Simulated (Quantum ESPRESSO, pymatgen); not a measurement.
# Lattice constants of LiTaO₃: measured and computed

LiTaO₃ in the trigonal space group R3c, with a = 5.154 Å and c = 13.783 Å, as measured (doi:10.1107/S010876819600777X). The cell and the atoms were relaxed at zero pressure with seven functionals in Quantum ESPRESSO.

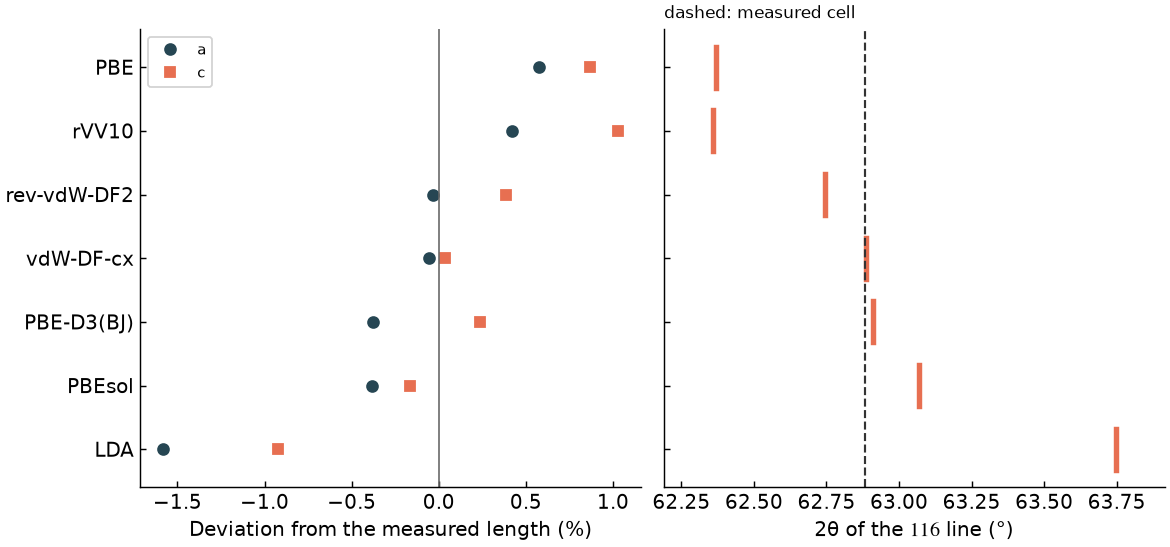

vdW-DF-cx comes closest to the measured volume (−0.1 %); LDA gives the smallest cell (−4.0 %) and PBE the largest (+2.0 %). LDA, PBEsol and PBE follow in their usual order: LDA binds most strongly, PBE least. The dispersion correction in PBE-D3(BJ) makes the cell's volume 2.5 % smaller than with PBE alone. In a powder pattern that matters: with Co Kα₁ radiation (1.7890 Å) the (116) line stands at 62.88° for the measured cell and between 62.36° and 63.75° for the computed ones. The computed cells leave out thermal expansion and zero-point motion, which usually make a real cell slightly larger; it was measured at 293 K.

| functional | a (Å) | c (Å) | volume (%) |
| --- | --- | --- | --- |
| measured | 5.154 | 13.783 |  |
| LDA | 5.072 | 13.656 | −4.0 |
| PBEsol | 5.134 | 13.760 | −0.9 |
| PBE-D3(BJ) | 5.134 | 13.816 | −0.5 |
| vdW-DF-cx | 5.151 | 13.788 | −0.1 |
| rev-vdW-DF2 | 5.152 | 13.837 | +0.3 |
| rVV10 | 5.176 | 13.925 | +1.9 |
| PBE | 5.184 | 13.903 | +2.0 |

What the underlying runs cost (LiTaO3), on shared hosts:

| program | run | level | atoms | k-mesh | cutoff | hardware | wall time |
| --- | --- | --- | --- | --- | --- | --- | --- |
| pymatgen | X-ray powder pattern | – | – | – | – | 4 threads of Arm Neoverse N1 | 4.4 s |
| Quantum ESPRESSO's pw.x | cell relaxation | PBE | 10 | 6×6×6 | 544.2 eV | 4 MPI ranks of Arm Neoverse N1 | 10 min |
| Quantum ESPRESSO's pw.x | cell relaxation | PBEsol | 10 | 6×6×6 | 544.2 eV | 4 MPI ranks of Arm Neoverse N1 | 12 min |
| Quantum ESPRESSO's pw.x | cell relaxation | LDA | 10 | 6×6×6 | 544.2 eV | 4 MPI ranks of Arm Neoverse N1 | 13 min |
| Quantum ESPRESSO's pw.x | cell relaxation | PBE-D3(BJ) | 10 | 6×6×6 | 544.2 eV | 4 MPI ranks of Arm Neoverse N1 | 12 min |
| Quantum ESPRESSO's pw.x | cell relaxation | vdW-DF-cx | 10 | 6×6×6 | 544.2 eV | 4 MPI ranks of Arm Neoverse N1 | 15 min |
| Quantum ESPRESSO's pw.x | cell relaxation | rVV10 | 10 | 6×6×6 | 544.2 eV | 4 MPI ranks of Arm Neoverse N1 | 11 min |
| Quantum ESPRESSO's pw.x | cell relaxation | rev-vdW-DF2 | 10 | 6×6×6 | 544.2 eV | 4 MPI ranks of Arm Neoverse N1 | 15 min |

[This study's Quantum ESPRESSO runs used version 7.5.]
